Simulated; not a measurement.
## Resistance of the fcc Cu(111) / fcc Al(111) interface, two mixed layers, 2x2

Aim: the specific resistance of the fcc Cu(111) / fcc Al(111) interface, two mixed layers, 2x2. Experiment: current-perpendicular-to-plane resistances of sputtered multilayers at 4.2 K give 2AR = 2.15 ± 0.4 fΩ m² (J. Bass, CPP magnetoresistance of magnetic multilayers: a critical review, arXiv:1511.07387 (2015), Table 10). Those interfaces are textured, rough and intermixed over some layers.

Program: an electronic-structure code. Level of theory: plane-wave DFT, PBE, PAW files; ballistic transport by layer matching (Landauer), zero bias. Results are calculated unless marked as measured.

## 1. Set-up

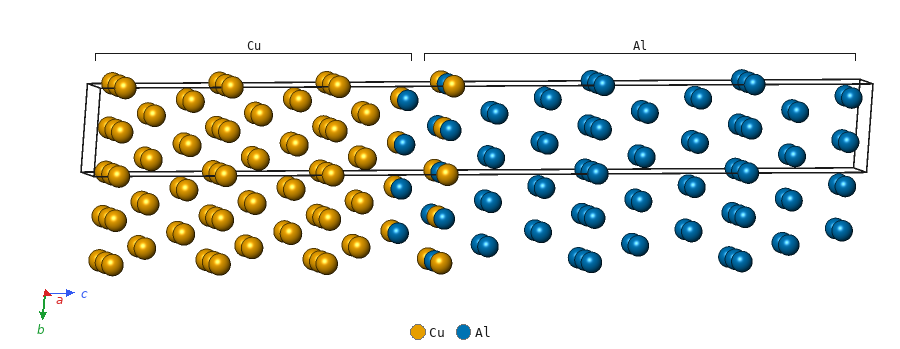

The cell as given, from the side, with the c axis across the page (copper orange, aluminium blue). 1×2×1 cells are drawn. Some periodic images of atoms are drawn too.

The cell holds 72 atoms: 36 Cu and 36 Al. Its edges and angles: a = 5.419 Å, b = 5.419 Å, c = 40.199 Å, α = 90.0°, β = 90.0°, γ = 120.0°. It derives from Cu and Al. Regions: Cu, 36 atoms (34 Cu and 2 Al); Al, 36 atoms (2 Cu and 34 Al). The structure's axis is c.

## 2. Transmission: mixed layers, first draw

Sputtered interfaces are intermixed. The two layers next to the interface are filled half and half at random in a 2×2 cell. Energies from -0.06 to 0.06 eV in steps of 0.04 eV are too few for the program's thermal sum, so it prints no conductance; for a metal the transmission near the Fermi level serves, at a fraction of the cost.

Contents of input.yaml:

```yaml
crystal:
  lattice:
    - [5.4185097668, 0.0, 0.0]
    - [-2.7092548834, 4.6925671087, 0.0]
    - [0.0, 0.0, 40.199172872]
  atoms:
    - { symbol: Cu, position: [0.0, 0.0, 0.0248761337] }
    - { symbol: Cu, position: [0.0, 0.5, 0.0248761337] }
    - { symbol: Cu, position: [0.5, 0.0, 0.0248761337] }
    - { symbol: Cu, position: [0.5, 0.5, 0.0248761337] }
    - { symbol: Cu, position: [0.1666666667, 0.3333333333, 0.0710932686] }
    - { symbol: Cu, position: [0.1666666667, 0.8333333333, 0.0710932686] }
    - { symbol: Cu, position: [0.6666666667, 0.3333333333, 0.0710932686] }
    - { symbol: Cu, position: [0.6666666667, 0.8333333333, 0.0710932686] }
    - { symbol: Cu, position: [0.3333333333, 0.1666666667, 0.1173104034] }
    - { symbol: Cu, position: [0.3333333333, 0.6666666667, 0.1173104034] }
    - { symbol: Cu, position: [0.8333333333, 0.1666666667, 0.1173104034] }
    - { symbol: Cu, position: [0.8333333333, 0.6666666667, 0.1173104034] }
    - { symbol: Cu, position: [0.0, 0.0, 0.1635275382] }
    - { symbol: Cu, position: [0.0, 0.5, 0.1635275382] }
    - { symbol: Cu, position: [0.5, 0.0, 0.1635275382] }
    - { symbol: Cu, position: [0.5, 0.5, 0.1635275382] }
    - { symbol: Cu, position: [0.1666666667, 0.3333333333, 0.209744673] }
    - { symbol: Cu, position: [0.1666666667, 0.8333333333, 0.209744673] }
    - { symbol: Cu, position: [0.6666666667, 0.3333333333, 0.209744673] }
    - { symbol: Cu, position: [0.6666666667, 0.8333333333, 0.209744673] }
    - { symbol: Cu, position: [0.3333333333, 0.1666666667, 0.2559618079] }
    - { symbol: Cu, position: [0.3333333333, 0.6666666667, 0.2559618079] }
    - { symbol: Cu, position: [0.8333333333, 0.1666666667, 0.2559618079] }
    - { symbol: Cu, position: [0.8333333333, 0.6666666667, 0.2559618079] }
    - { symbol: Cu, position: [0.0, 0.0, 0.3021789427] }
    - { symbol: Cu, position: [0.0, 0.5, 0.3021789427] }
    - { symbol: Cu, position: [0.5, 0.0, 0.3021789427] }
    - { symbol: Cu, position: [0.5, 0.5, 0.3021789427] }
    - { symbol: Cu, position: [0.1666666667, 0.3333333333, 0.3483960775] }
    - { symbol: Cu, position: [0.1666666667, 0.8333333333, 0.3483960775] }
    - { symbol: Cu, position: [0.6666666667, 0.3333333333, 0.3483960775] }
    - { symbol: Cu, position: [0.6666666667, 0.8333333333, 0.3483960775] }
    - { symbol: Cu, position: [0.3333333333, 0.1666666667, 0.3946132123] }
    - { symbol: Cu, position: [0.3333333333, 0.6666666667, 0.3946132123] }
    - { symbol: Al, position: [0.8333333333, 0.1666666667, 0.3946132123] }
    - { symbol: Al, position: [0.8333333333, 0.6666666667, 0.3946132123] }
    - { symbol: Cu, position: [0.0, 0.0, 0.4501687679] }
    - { symbol: Al, position: [0.0, 0.5, 0.4501687679] }
    - { symbol: Al, position: [0.5, 0.0, 0.4501687679] }
    - { symbol: Cu, position: [0.5, 0.5, 0.4501687679] }
    - { symbol: Al, position: [0.1666666667, 0.3333333333, 0.5150627442] }
    - { symbol: Al, position: [0.1666666667, 0.8333333333, 0.5150627442] }
    - { symbol: Al, position: [0.6666666667, 0.3333333333, 0.5150627442] }
    - { symbol: Al, position: [0.6666666667, 0.8333333333, 0.5150627442] }
    - { symbol: Al, position: [0.3333333333, 0.1666666667, 0.5799567205] }
    - { symbol: Al, position: [0.3333333333, 0.6666666667, 0.5799567205] }
    - { symbol: Al, position: [0.8333333333, 0.1666666667, 0.5799567205] }
    - { symbol: Al, position: [0.8333333333, 0.6666666667, 0.5799567205] }
    - { symbol: Al, position: [0.0, 0.0, 0.6448506967] }
    - { symbol: Al, position: [0.0, 0.5, 0.6448506967] }
    - { symbol: Al, position: [0.5, 0.0, 0.6448506967] }
    - { symbol: Al, position: [0.5, 0.5, 0.6448506967] }
    - { symbol: Al, position: [0.1666666667, 0.3333333333, 0.709744673] }
    - { symbol: Al, position: [0.1666666667, 0.8333333333, 0.709744673] }
    - { symbol: Al, position: [0.6666666667, 0.3333333333, 0.709744673] }
    - { symbol: Al, position: [0.6666666667, 0.8333333333, 0.709744673] }
    - { symbol: Al, position: [0.3333333333, 0.1666666667, 0.7746386493] }
    - { symbol: Al, position: [0.3333333333, 0.6666666667, 0.7746386493] }
    - { symbol: Al, position: [0.8333333333, 0.1666666667, 0.7746386493] }
    - { symbol: Al, position: [0.8333333333, 0.6666666667, 0.7746386493] }
    - { symbol: Al, position: [0.0, 0.0, 0.8395326256] }
    - { symbol: Al, position: [0.0, 0.5, 0.8395326256] }
    - { symbol: Al, position: [0.5, 0.0, 0.8395326256] }
    - { symbol: Al, position: [0.5, 0.5, 0.8395326256] }
    - { symbol: Al, position: [0.1666666667, 0.3333333333, 0.9044266019] }
    - { symbol: Al, position: [0.1666666667, 0.8333333333, 0.9044266019] }
    - { symbol: Al, position: [0.6666666667, 0.3333333333, 0.9044266019] }
    - { symbol: Al, position: [0.6666666667, 0.8333333333, 0.9044266019] }
    - { symbol: Al, position: [0.3333333333, 0.1666666667, 0.9693205782] }
    - { symbol: Al, position: [0.3333333333, 0.6666666667, 0.9693205782] }
    - { symbol: Al, position: [0.8333333333, 0.1666666667, 0.9693205782] }
    - { symbol: Al, position: [0.8333333333, 0.6666666667, 0.9693205782] }
kpoints:
  mp_grid: { grid: [5, 5, 1] }
hamiltonian:
  xc: pbe
scf:
  occupations: { method: fermi_dirac, width: 0.1 }
output:
  transmission:
    leads: [[12, 16], [52, 56]]
    kmesh: [16, 16]
    e_range: [-0.06, 0.06]
    de: 0.04
  write_potential: true
  write_density: true
  volumetric_format: npy
  elf: true
```

Started as:

```console
> dft run input.yaml --threads 4 --pin off --max-ram 15360MiB --backend cpu --events-out ev --progress --plain --runs-dir out
```

Numbers of over 12 decimals in the logs are rounded to 6 here.

Log:

```text
Engine: dft, aarch64-unknown-linux-gnu
Pseudopotentials: kind: paw
Pseudopotential: Cu, paw, valence charge 19, recommended cutoff 420 eV (normal), Cu.paw
Pseudopotential: Al, paw, valence charge 3, recommended cutoff 420 eV (normal), Al.paw
Functional definition: PBE
  parameter kappa = 0.804
  parameter beta = 0.066725
  exchange = pbe_x(kappa = kappa, mu = beta*pi^2/3)
  correlation = pbe_c(beta = beta)
Crystal: 72 atoms, lattice volume = 1022.133 Å³
Basis set: ecut = 420 eV, 19881 PW (Γ)
Bands: 476, of which v1, the nominal top of the filled ones, is band 396 counted from 1 (395 counted from 0)
Symmetry: 1 space group operations
Space group: P1 (ITA 1), of the structure as read, at distance tolerance 1.0e-4 Å
k-points: 13 of 25 (time reversal used)
Non-local potential: Cu, projectors of the file, l = 0: 3, l = 1: 2, l = 2: 3, l = 3: 1
Non-local potential: Al, projectors of the file, l = 0: 2, l = 1: 2, l = 2: 1
PAW form: soft (Blöchl's): semilocal exchange-correlation on the pseudo side does not see the compensation charge
PAW one-centre angular grid: Cu, 590 points (default); XC on 64 Gauss nodes
PAW one-centre angular grid: Al, 110 points (default); XC on 64 Gauss nodes
Initial density: superposition of atomic densities (neutral atoms: chi_scale 0, normalization atom), corrected by the library's trained network
Initial wavefunctions: pseudopotential atomic-orbital guess
Functional: x = pbe(κ = 0.804, μ = 0.219515), c = pbe(β = 0.066725)
SCF iter   1: F=—  HF=-257852.766442 eV  |F-HF|=—  |Δ(HF+E_count)|=         —  Δρ=3.89e-3  dr2=1.16e1  ethr=1.77e-3  ⟨swp⟩=5.2  Hψ=23000  notcnv=0  defer=388
preconditioner: auto → Kerker (q_TF=auto, 2.615 Å⁻¹)  [metal: Δε(μ)=0.016 eV  Ē_g=6.661 eV  σ=0.100 eV  W_gap=0.04  n_scr=296 (ndim 8)  ℏωp=26.1 eV  f_vac=0.000  D(μ)=23.90/eV (n_scr^D=140)]
SCF iter   2: F=—  HF=-257852.732970 eV  |F-HF|=—  |Δ(HF+E_count)|=   3.35e-2  Δρ=1.54e-3  dr2=5.62e0  ethr=1.47e-3  ⟨swp⟩=1.0  Hψ=7124  notcnv=0  defer=395
SCF iter   3: F=—  HF=-257852.710542 eV  |F-HF|=—  |Δ(HF+E_count)|=   2.24e-2  Δρ=2.76e-3  dr2=1.84e0  ethr=7.10e-4  ⟨swp⟩=1.0  Hψ=5702  notcnv=0  defer=405
SCF iter   4: F=—  HF=-257852.691690 eV  |F-HF|=—  |Δ(HF+E_count)|=   1.89e-2  Δρ=3.44e-4  dr2=4.88e-2  ethr=2.32e-4  ⟨swp⟩=1.0  Hψ=5702  notcnv=0  defer=405
SCF iter   5: F=—  HF=-257852.691427 eV  |F-HF|=—  |Δ(HF+E_count)|=   2.63e-4  Δρ=1.92e-4  dr2=1.41e-3  ethr=6.16e-6  ⟨swp⟩=1.0  Hψ=5702  notcnv=0  defer=405
SCF iter   6: F=—  HF=-257852.691391 eV  |F-HF|=—  |Δ(HF+E_count)|=   3.59e-5  Δρ=1.27e-4  dr2=4.12e-4  ethr=1.78e-7  ⟨swp⟩=2.0  Hψ=7442  notcnv=0  defer=405
SCF iter   7: F=—  HF=-257852.691352 eV  |F-HF|=—  |Δ(HF+E_count)|=   3.89e-5  Δρ=4.53e-5  dr2=3.32e-4  ethr=5.20e-8  ⟨swp⟩=2.1  Hψ=7741  notcnv=0  defer=405
SCF iter   8: F=—  HF=-257852.691318 eV  |F-HF|=—  |Δ(HF+E_count)|=   3.45e-5  Δρ=1.66e-5  dr2=4.10e-5  ethr=4.19e-8  ⟨swp⟩=1.0  Hψ=5702  notcnv=0  defer=405
SCF iter   9: F=—  HF=-257852.691991 eV  |F-HF|=—  |Δ(HF+E_count)|=   6.73e-4  Δρ=5.72e-6  dr2=5.17e-6  ethr=5.18e-9  ⟨swp⟩=1.0  Hψ=6188  notcnv=0  defer=411
SCF iter  10: F=—  HF=-257852.691991 eV  |F-HF|=—  |Δ(HF+E_count)|=   2.31e-8  Δρ=8.54e-6  dr2=1.09e-6  ethr=6.53e-10  ⟨swp⟩=2.0  Hψ=8897  notcnv=0  defer=411
SCF iter  11: F=—  HF=-257852.691991 eV  |F-HF|=—  |Δ(HF+E_count)|=   1.07e-7  Δρ=1.44e-6  dr2=1.37e-7  ethr=1.38e-10  ⟨swp⟩=2.0  Hψ=10604  notcnv=0  defer=411
SCF iter  12: F=-257852.691991 eV  HF=-257852.691991 eV  |F-HF|=1.72e-8  |Δ(HF+E_count)|=   6.72e-9  Δρ=4.77e-7  dr2=1.34e-8  ethr=1.26e-11  ⟨swp⟩=10.3  Hψ=23334  notcnv=0
SCF 1 converged in 12 iterations: F = -257852.691991 eV  dr2 = 1.34e-8
  greatest PAW one-centre occupation: 1.000 electrons in one spin orbital (limit 2), on the Cu atom at site 39 (counted from 0), in its partial waves of l = 0
transmission: 422 of 4160 steps passed
transmission: 832 of 4160 steps passed
[...]
transmission: 4160 of 4160 steps passed
SCF converged after 12 iterations
Free energy (F): -257852.691991 eV
Harris-Foulkes:  -257852.691991 eV  (|F-HF|=1.72e-8)
Internal energy: -257851.894994 eV  (E = F + TS)
E sigma→0 (E₀):  -257852.293493 eV
Entropy (-TS):   -0.796997 eV (-11.069 meV/atom)
Fermi energy:    11.605732 eV
--- Per-component energies (eV) ---
  E_band       = -15812.257621
  E_kinetic    = 11633.008457
  E_local      = -3010034.324898  (includes V_loc(G=0)·N_el)
  E_nonlocal   = 14409.311465
  E_hartree    = 1494893.796499
  E_xc         = -4659.538653
  E_vxc        = -5209.672651  (∫ρ·V_xc dr)
  E_paw        = -76689.133844  (= ΣΔE_a)
  E_vpaw       = -16398.200859  (= ΣTr[D̂ρ^β])
  E_aug_tail   = 0.010685  (compensation charges beyond the density's cutoff)
  E_ewald      = 1312594.975294
  E_smearing   = -0.796997  (= −TS)
  E_closure    = -0.000000  (closes the sum)
  Σ components = -257852.691991   (vs F -257852.691991, Δ=0.00e0)
--- Band table (eV; the first three rows and the last of 13) ---
  k-point 0: bands = [... 392 lower, 10.6946, 10.7371, 10.7806, 11.0280, 11.0830, 11.1083, 11.1409, 11.1622, ... 76 higher]
  k-point 1: bands = [... 392 lower, 10.9831, 11.0240, 11.0659, 11.0833, 11.1004, 11.1801, 11.2520, 11.3292, ... 76 higher]
  k-point 2: bands = [... 392 lower, 11.6414, 11.7469, 11.7569, 11.8018, 11.8666, 11.9828, 12.0047, 12.1779, ... 76 higher]
  k-point 12: bands = [... 392 lower, 11.6597, 11.6994, 11.7209, 11.7644, 11.7963, 11.9217, 12.0167, 12.0392, ... 76 higher]
--- Transmission ---
  basis      : 223 plane waves across, 32 finite elements along
  points     : 130, standing for a mesh of 16 x 16
  energies   : 4 from -0.060000 to 0.060000 eV about the Fermi level, 0.040000 eV apart; the leads are filled to 0.000000 eV, and channels, transmission and decay are at -0.020000 eV
  crystal 0  : Cu4, at the sites [12, 16], period 1.8579 Å, over 14.86 Å; its Hamiltonian steps by up to 7.7 meV
    offset         : up to 0.0000 Å between an atom of the period and one for which it stands
    channels       : 3.718750e0 a spin
    conductance    : none, the energies end too early or step too widely for 300 K: set another output.transmission.e_range or a lower de, or, where they end at an eighth of basis.ecutwfc, a higher one
  crystal 1  : Al4, at the sites [52, 56], period 2.6087 Å, over 20.87 Å; its Hamiltonian steps by up to 18.1 meV
    offset         : up to 0.0000 Å between an atom of the period and one for which it stands
    channels       : 4.738281e0 a spin
    conductance    : none, the energies end too early or step too widely for 300 K: set another output.transmission.e_range or a lower de, or, where they end at an eighth of basis.ecutwfc, a higher one
  junction   : crystal 0 to crystal 1, 8.20 to 27.92 Å
    transmission   : 2.746405e0 a spin
    conductance    : none, the energies end too early or step too widely for 300 K: set another output.transmission.e_range or a lower de, or, where they end at an eighth of basis.ecutwfc, a higher one
```

Elapsed: 22 min, on 4 threads of Arm Neoverse V1, shared host; peak memory 9.6 GiB; 86 min of CPU time.

This step gave:

- free energy: -257852.6920 eV
- energy at zero smearing: -257852.2935 eV
- Fermi energy: 11.61 eV
- cell area: 25.43 Å²
- transmission per spin nearest the Fermi level: 2.746
- open channels per spin nearest the Fermi level: 3.719
- open channels per spin, upper lead: 4.738
- step of the lead's potential: 7.7 meV
- step of the upper lead's potential: 18.1 meV

Per spin. Transmission, zone mean against energy, zero at the Fermi level:

| energy (eV) | transmission, zone mean |
| --- | --- |
| -0.0600 | 2.69 |
| -0.0200 | 2.75 |
| 0.0200 | 2.75 |
| 0.0600 | 2.74 |

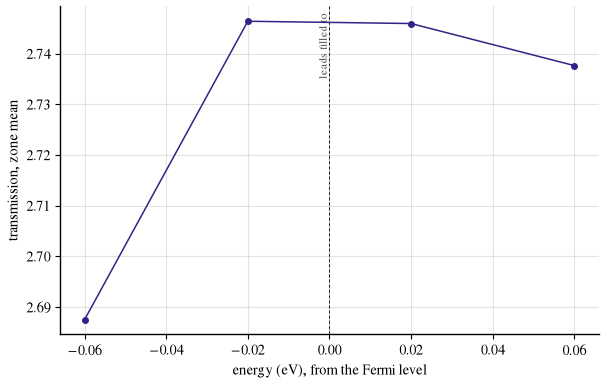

Transmission, zone mean, plotted against energy.

Per spin. Open channels, zone mean against energy, zero at the Fermi level:

| energy (eV) | lead | upper lead |
| --- | --- | --- |
| -0.0600 | 3.58 | 4.74 |
| -0.0200 | 3.72 | 4.74 |
| 0.0200 | 3.72 | 4.83 |
| 0.0600 | 3.72 | 4.83 |

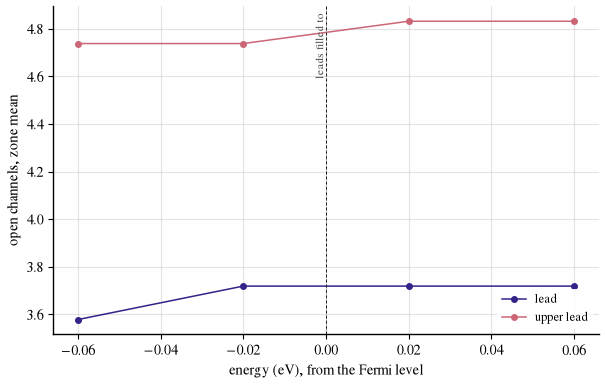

Open channels, zone mean, plotted against energy.

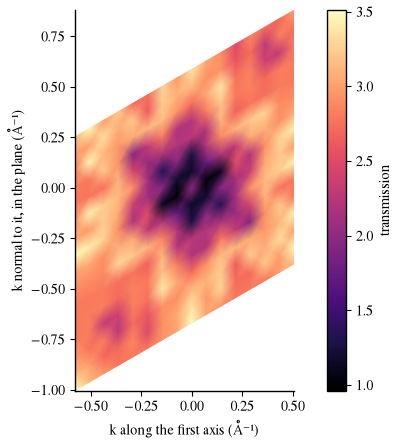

Transmission over k1 and k2. At -0.0200 eV from the Fermi level (the log's summary may quote the solved energy on the other side of it).

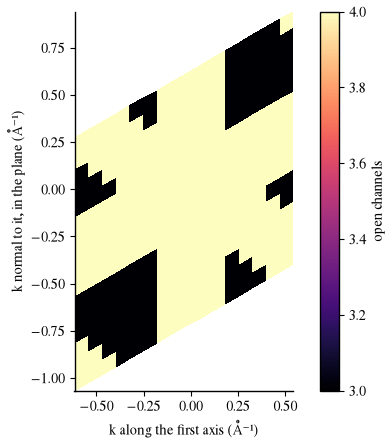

Open channels over k1 and k2. At -0.0200 eV from the Fermi level (the log's summary may quote the solved energy on the other side of it).

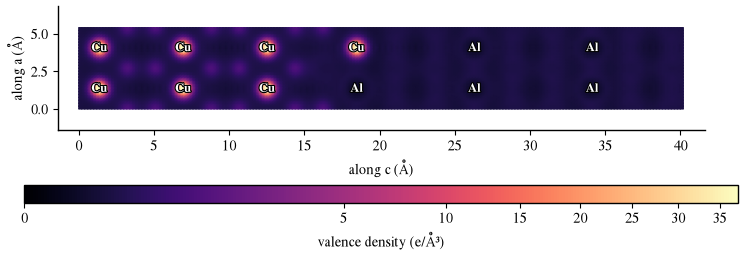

Valence density in the ca plane at fractional y = 0.000, with atoms of Cu and Al within 0.2 Å of it. It is the smooth field of the valence electrons, not physical close to the nuclei. The map starts off the cell's origin, so that atoms lie inside it. The colour scale is stretched toward low values.

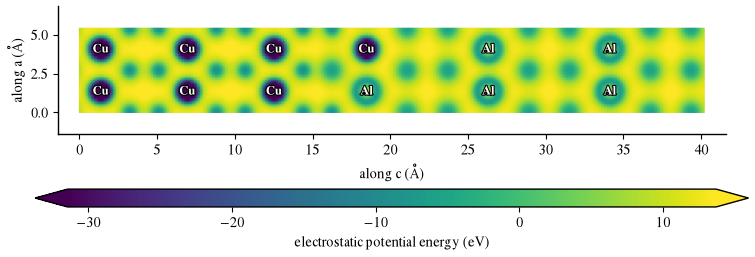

Electrostatic potential energy in the ca plane at fractional y = 0.000, with atoms of Cu and Al within 0.2 Å of it. With pseudopotentials it is smooth inside the atoms' cores, unlike the true potential. The map starts off the cell's origin, so that atoms lie inside it.

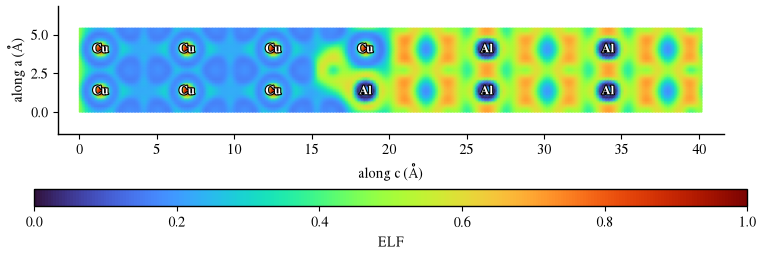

ELF in the ca plane at fractional y = 0.000, with atoms of Cu and Al within 0.2 Å of it. It is the smooth field of the valence electrons, not physical close to the nuclei. The map starts off the cell's origin, so that atoms lie inside it.

Over the solved energies the transmission per spin lies between 2.69 and 2.75, out of 3.68 channels of the lead on average (up to 3.72).

## 3. Resistance: mixed layers, first draw

This step: plane-wave DFT, PBE, PAW files; ballistic transport by layer matching (Landauer), zero bias; specific resistance of one interface, 1/T less the mean of the leads' 1/N.

This step gave:

```
area resistance                                           : 0.4140 fΩ m²
T over the leads' mean channel count                      : 0.6446
twice the interface resistance (2AR, or 2AR* for magnets) : 0.8280 fΩ m²
```

Twice the interface resistance is 0.828 fΩ m² here, against 2.15 measured.

By hand, with T and the leads' channels N averaged over the energies near the Fermi level: RA = A (h/2e²)(1/T − ½[1/N₁ + 1/N₂]) = 25.43×10⁻²⁰ m² × 12 906 Ω × (1/2.729 − ½[1/3.684 + 1/4.785]) = 0.414 fΩ m².

[end of part 1 of 2]

[Logs are printed without paths, hosts, clocks, repeated set-up lines and the standing remarks that a program may print on its own settings, such as how far it seeks lower states.]

[Hosts, paths, dates, database ids (printed as entryN), source tags and the programs' standing remarks are cut or masked in the printed files.]
